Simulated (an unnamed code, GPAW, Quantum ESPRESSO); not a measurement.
# Bands by layer and vacuum level of monolayer T-MnBr2, part 2 of 7

Wanted: the bands by layer, the work function or ionisation potential, and valence spectra of monolayer T-MnBr2.

unnamed code, Quantum ESPRESSO 7.5 and GPAW 26.7.0; DFT, LDA, plane-wave PAW, default files, scalar-relativistic (the session's first sound run).

So far, gap on the k-mesh (eV): step 2 (the crystal that the slab is cut from) 1.17.

## 3. Relaxation

System of this step: MnBr2. The cell holds 3 atoms: 2 Br and 1 Mn. Its edges and angles: a = 3.875 Å, b = 3.875 Å, c = 18.009 Å, α = 90.0°, β = 90.0°, γ = 120.0°. It derives from MnBr2. How the cell was made: sheets cut from a layered crystal; 1 sheet. Regions: L1, 1 atom (1 Br); L2, 1 atom (1 Mn); L3, 1 atom (1 Br). Vacuum lies along c.

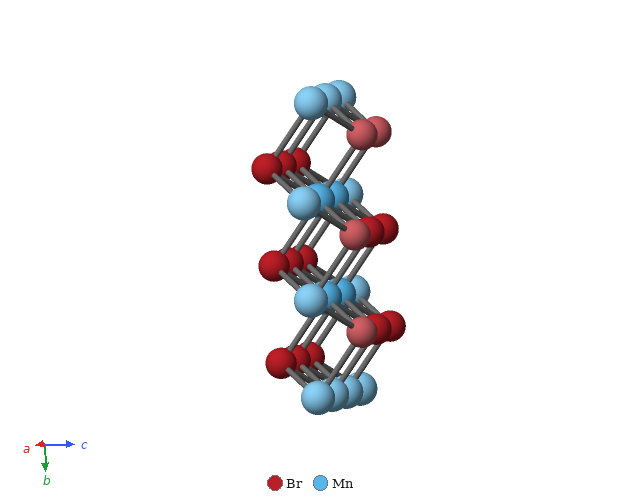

The cell of this step (bromine red, manganese blue). 2×2×1 cells are drawn. Some periodic images of atoms are drawn too.

The cut or typed positions aren't at rest, and spectra shift with geometry, so the relaxation comes first. A dispersion term is on. Its parameters are those fitted for PBE, a rough choice beside LDA, which binds strongly by itself.

The input, input.yaml:

```yaml
crystal:
  lattice:
    - [3.874500465, 0.0, 0.0]
    - [-1.937250233, 3.35541583, 0.0]
    - [0.0, 0.0, 18.0087775092]
  atoms:
    - { symbol: Br, position: [0.333333333, 0.666666667, 0.583536417] }
    - { symbol: Mn, position: [0.666666667, 0.333333333, 0.5], spin: 4.0 }
    - { symbol: Br, position: [0.0, 0.0, 0.416463583] }
magnetization:
  spin_polarized: true
kpoints:
  mp_grid: { grid: [6, 6, 1] }
scf:
  occupations: { method: fermi_dirac, width: 0.02 }
  n_extra_bands: 8
hamiltonian:
  xc: lda
  pseudopotentials: { kind: paw }
  dispersion: d3bj
output:
  forces: true
  write_potential: true
  volumetric_format: []
relax:
  f_tol: 0.03
  max_steps: 45
  cell: { fix: [c, alpha, beta] }
```

Started as:

```sh
dft run input.yaml --threads 8 --pin off --max-ram 14336MiB --backend cpu --events-out ev --progress --plain --runs-dir out
```

Numbers of over 12 decimals in the logs are rounded to 6 here.

What it wrote:

```text
Warning: the engine holds no damping parameters fitted to this dispersion correction and functional, so the run takes those fitted to pbe (hamiltonian.dispersion, under Limitations)
[...]
Crystal: 3 atoms, lattice volume = 234.124 Å³
Basis set: ecut = 420 eV, 4621 PW (Γ)
Bands: 23, of which v1, the nominal top of the filled ones, is band 15 counted from 1 (14 counted from 0)
Symmetry: 12 space group operations
[...]
k-points: 7 of 36
[...]
Starting moments: Σ|m| = 4 μB on 1 of 3 sites
[...]
iter 1 solved again at ethr=1.42e-3 eV; its pass at ethr=3.10e-3 eV (dr2=4.10e-1 eV) is discarded
[...]
SCF iter  10: F=-9231.017452 eV  HF=-9231.017452 eV  |F-HF|=5.28e-11  |Δ(HF+E_count)|=   1.69e-8  Δρ=6.57e-8 (↑6.57e-8 ↓5.51e-8)  dr2=6.64e-11  dr2_m=4.69e-13  M=5.000 μB ∫|m|=5.001 μB  ethr=1.00e-12  ⟨swp⟩=5.3  Hψ=1581  notcnv=0
SCF 1 converged in 10 iterations: F = -9231.017452 eV  dr2 = 6.64e-11
[...]
relax step   1: F+E_penalty+E_count = -9231.01745150 eV  Δ(F+E_penalty+E_count) = +0.000e0 eV  max|allowed force component| = 5.310e-1 eV/Å  Δτ_max = 0.0000 Å  P = -1.611 GPa  Ω = 234.124 Å³  fix = [c, alpha, beta]  reactions: c -1.095 GPa  (10 SCF iters, dr2 threshold 1.00e-7 eV, accepted)
Crystal: 3 atoms, lattice volume = 220.015 Å³
Basis set: ecut = 420 eV, 4309 PW (Γ)
[...]
Starting moments: Σ|m| = 4 μB on 1 of 3 sites; this step starts from the density that it was given
[...]
SCF iter   7: F=-9231.111076 eV  HF=-9231.111076 eV  |F-HF|=3.14e-8  |Δ(HF+E_count)|=   1.40e-7  Δρ=3.02e-6 (↑1.97e-6 ↓3.02e-6)  dr2=4.70e-8  dr2_m=4.64e-9  M=5.000 μB ∫|m|=5.001 μB  ethr=1.03e-9  ⟨swp⟩=8.8  Hψ=2265  notcnv=0
WARN: dispersion: an atom stands within reach of a switch of its C6 between two reference coordination numbers of its element: through that C6 alone, e_disp changes by 0.025 eV or more while the distances to its neighbours run over a stretch of 0.05 Å that contains this geometry (sites counted from 0 in the run's list of atoms or, in a supercell that it derives, in that cell's: here a list of 3) — site 1 (Mn): coordination number 5.607 (about 5.41 to 5.81 with every neighbour 0.05 Å farther or nearer), switch near 5.763 between the references 1.641 (weight 1.00) and 9.885 (weight 0.00), e_disp changing by some 0.13 eV. [rest of the remark cut]
SCF 2 converged in 7 iterations: F = -9231.111076 eV  dr2 = 4.70e-8
[...]
relax step   2: F+E_penalty+E_count = -9231.11107600 eV  Δ(F+E_penalty+E_count) = -9.362e-2 eV  max|allowed force component| = 5.444e-1 eV/Å  Δτ_max = 0.1134 Å  P = +0.452 GPa  Ω = 220.015 Å³  energy of the carried Pulay correction = +9.763e-4 eV  fix = [c, alpha, beta]  reactions: c +1.095 GPa  (7 SCF iters, dr2 threshold 3.00e-7 eV, accepted)
Crystal: 3 atoms, lattice volume = 214.679 Å³
Basis set: ecut = 420 eV, 4213 PW (Γ)
[...]
SCF iter   8: F=-9231.166652 eV  HF=-9231.166652 eV  |F-HF|=8.27e-9  |Δ(HF+E_count)|=   2.01e-7  Δρ=1.89e-6 (↑1.89e-6 ↓1.36e-6)  dr2=1.28e-8  dr2_m=1.66e-9  M=5.000 μB ∫|m|=5.001 μB  ethr=2.93e-10  ⟨swp⟩=7.9  Hψ=2101  notcnv=0
[...]
SCF 3 converged in 8 iterations: F = -9231.166652 eV  dr2 = 1.28e-8
relax step   3: F+E_penalty+E_count = -9231.16665199 eV  Δ(F+E_penalty+E_count) = -5.558e-2 eV  max|allowed force component| = 1.787e-2 eV/Å  Δτ_max = 0.0948 Å  P = -0.160 GPa  Ω = 214.679 Å³  energy of the carried Pulay correction = +1.361e-3 eV  fix = [c, alpha, beta]  reactions: c +0.038 GPa  (8 SCF iters, dr2 threshold 3.00e-7 eV, accepted)
[...]
relax step   4: F+E_penalty+E_count = -9231.17091071 eV  Δ(F+E_penalty+E_count) = -4.259e-3 eV  max|allowed force component| = 6.068e-3 eV/Å  Δτ_max = 0.0219 Å  P = -0.004 GPa  Ω = 210.152 Å³  energy of the carried Pulay correction = +1.696e-3 eV  fix = [c, alpha, beta]  reactions: c -0.018 GPa  (7 SCF iters, dr2 threshold 1.67e-7 eV, accepted)
[...]
SCF iter   1: F=—  HF=-9231.169281 eV  |F-HF|=—  |Δ(HF+E_count)|=         —  Δρ=4.78e-5 (↑3.24e-5 ↓4.78e-5)  dr2=1.83e-6  dr2_m=8.32e-7  M=5.000 μB ∫|m|=5.001 μB  β_m=0.65  ethr=5.36e-6  ⟨swp⟩=4.1  Hψ=3059  notcnv=0  defer=1
eigensolver tolerance schedule: the retry pair's looser diagonalisation over-reported the residual by 846.90 of it (diagonalisation noise at an unbounded share of the residual, at the tolerance the schedule requests for it); recorded, not acted on — ethr = c·dr2/N_el stays at c = 1.0e-1
[...]
SCF iter   2: F=—  HF=-9231.169256 eV  |F-HF|=—  |Δ(HF+E_count)|=   2.47e-5  Δρ=2.18e-5 (↑2.18e-5 ↓1.49e-5)  dr2=1.26e-6  dr2_m=2.48e-7  M=5.000 μB ∫|m|=5.001 μB  β_m=0.52  ethr=6.32e-9  ⟨swp⟩=2.9  Hψ=675  notcnv=0  defer=1
[...]
SCF iter   8: F=-9231.169257 eV  HF=-9231.169257 eV  |F-HF|=3.64e-12  |Δ(HF+E_count)|=  1.64e-11  Δρ=3.38e-8 (↑1.44e-8 ↓3.38e-8)  dr2=6.82e-12  dr2_m=4.70e-13  M=5.000 μB ∫|m|=5.001 μB  ethr=1.00e-12  ⟨swp⟩=6.5  Hψ=1510  notcnv=0
[...]
SCF 5 converged in 8 iterations: F = -9231.169257 eV  dr2 = 6.82e-12
relax step   5: F+E_penalty+E_count = -9231.16925705 eV  Δ(F+E_penalty+E_count) = +1.654e-3 eV  max|allowed force component| = 6.060e-3 eV/Å  Δτ_max = 0.0000 Å  P = -0.004 GPa  Ω = 210.152 Å³  fix = [c, alpha, beta]  reactions: c -0.017 GPa  stress off target by 2.71e-3 GPa on what of the cell is left free  SCF on the basis re-selected at this cell (its energy is not comparable with the rows above)  (8 SCF iters)
basis re-selected at this cell: Δ(F+E_penalty+E_count) = +1.654e-3 eV, ΔP = -0.000 GPa vs the last step (what re-selecting the basis moved, of the pressure what is left beyond the Pulay correction that the steps carried, after the strain that the cell walked since its last selection, with what the two solves' SCF thresholds leave and, on support functions, any second-order correction that the steps lacked; it is no measure of the basis error at this ecutwfc). The dense FFT grid was sized anew with the basis: this SCF ran on 25×25×125 points, the steps before it on 27×27×125, so part of this shift can come from that change (see relax.cell in the input reference). [rest of the remark cut]
WARN: The output density's exchange-correlation potential varies sharply where the density is thin. Do not read a vacuum level from v_tot or v_xc, or from such a field of the output density. On a cell that repeats whose density bears no net charge and no dipole along the vacuum's axis use v_es (v_loc + v_h of the components); under efield.dipole_correction with no amplitude use v_es + v_field, which holds any externa [...]
SCF converged after 8 iterations
Magnetization: 5.0000 μB (17.0000 up, 12.0000 down)
Absolute magnetization: 5.0001 μB (∫|ρ↑−ρ↓|, with the PAW one-centre terms)
[...]
Per-site moments (μB) at R_I (Å): [(0.137663, 1.072868), (4.284982, 1.072868), (0.137663, 1.072868)]
Free energy (F): -9231.169257 eV
[...]
Internal energy: -9231.169257 eV  (E = F + TS)
E sigma→0 (E₀):  -9231.169257 eV
Fermi energy:    -1.185606 eV
[...]
--- Forces (eV/Å), atoms counted from 1 ---
  atom   1  Br    -0.00000000     0.00000000    -0.00606030
  atom   2  Mn     0.00000000    -0.00000000     0.00000000
  atom   3  Br     0.00000000    -0.00000000     0.00606030
  max |Σ_I F_I| component: 9.25e-18 eV/Å
--- Stress (GPa, compression-positive) ---
        0.002710       0.000000       0.000000
        0.000000       0.002710       0.000000
        0.000000       0.000000      -0.017014
  P = ⅓ Tr σ = -0.0039 GPa (-0.039 kbar)
--- Band table (eV; the first three rows and the last of 14) ---
  k-point 0 ↑: bands = [... 11 lower, -4.0083, -3.6473, -3.3484, -3.3484, -1.5318, -1.5318, 1.6028, 2.7641, ... 4 higher]
  k-point 1 ↑: bands = [... 11 lower, -4.0232, -3.9032, -3.2315, -3.2290, -2.1804, -1.6622, 2.5789, 3.6982, ... 4 higher]
  k-point 2 ↑: bands = [... 11 lower, -4.5804, -4.0052, -3.4530, -3.3371, -2.0625, -1.7182, 2.7379, 3.5110, ... 4 higher]
  k-point 6 ↓: bands = [... 11 lower, -4.5504, -0.0517, 0.1324, 0.1324, 0.9687, 0.9687, 4.1739, 5.4000, ... 4 higher]
--- Relaxed structure (4 steps of the walk, 4 accepted, 1 SCFs on fresh bases) ---
  F+E_penalty+E_count = -9231.16925705 eV   max|allowed force component| = 6.060e-3 eV/Å   (the final SCF, on the basis selected at the relaxed cell)
  cell:  # Å, volume = 210.1523 Å³
    - [3.670791, 2.7349746898123654e-10, 0]
    - [-1.835395, 3.178998, 0]
    - [0, 0, 18.0087775092]
  atoms:
    - { symbol: Br, position: [0.333333, 0.666667, 0.583719] }
    - { symbol: Mn, position: [0.666667, 0.333333, 0.5] }
    - { symbol: Br, position: [0, 0, 0.416281] }
```

Run time: 7.7 s. Hardware: 8 threads of Arm Neoverse N1, shared host; peak memory 0.56 GiB.

Step by step:

```tsv
step	energy less that of the first step (eV)	largest force component (eV/Å)	pressure (GPa)	volume (Å³)
1	0.0000	0.5310	-1.61	234.12
2	-0.0936	0.5444	0.45	220.01
3	-0.1492	0.0179	-0.16	214.68
4	-0.1535	0.0061	0.00	210.15
5*	-0.1518	0.0061	0.00	210.15
```

Relaxation steps marked * repeat the geometry before them on a plane-wave basis chosen anew for their cell, so energy and pressure can jump there.

Forces are held to the 12 operations that the run works with; a distortion that breaks them can't arise in this run.

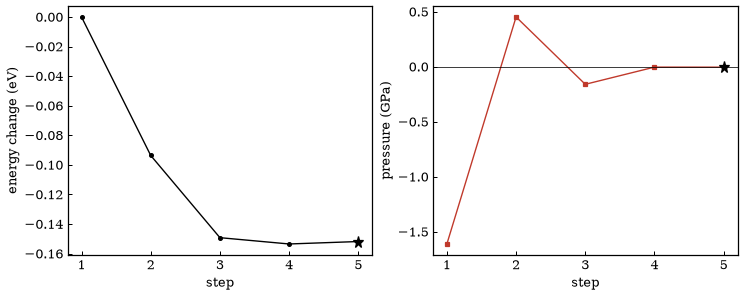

Energy and pressure along the relaxation. Stars mark steps on a basis chosen anew.

```tsv
cell as run	before	after	change
a (Å)	3.875	3.671	-5.3 %
b (Å)	3.875	3.671	-5.3 %
```

Final coordinates:

```xyz
3
Lattice="3.6708 0.0000 0.0000 -1.8354 3.1790 0.0000 0.0000 0.0000 18.0088" Properties=species:S:1:pos:R:3
Br    0.0000    2.1193   10.5121
Mn    1.8354    1.0597    9.0044
Br    0.0000    0.0000    7.4967
```

This step gave:

```
free energy       : -9231.1693 eV
Fermi energy      : -1.186 eV
gap by band count : 0.7005 eV
site moments      : 0.1377, 4.285, 0.1377 μB
pressure          : -0.003865 GPa
```

The relaxation ends with a largest force component of 0.0061 eV/Å.

[end of part 2 of 7]

[Logs are printed without paths, hosts, clocks, repeated set-up lines and the standing remarks that a program may print on its own settings, such as how far it seeks lower states.]

[Hosts, paths, dates, database ids (printed as entryN), source tags and the programs' standing remarks are cut or masked in the printed files.]

[Maps of the electrostatic potential energy from the unnamed code leave out the sawtooth potential of an applied field or a dipole correction, so their vacuum need not be flat; work functions include it.]
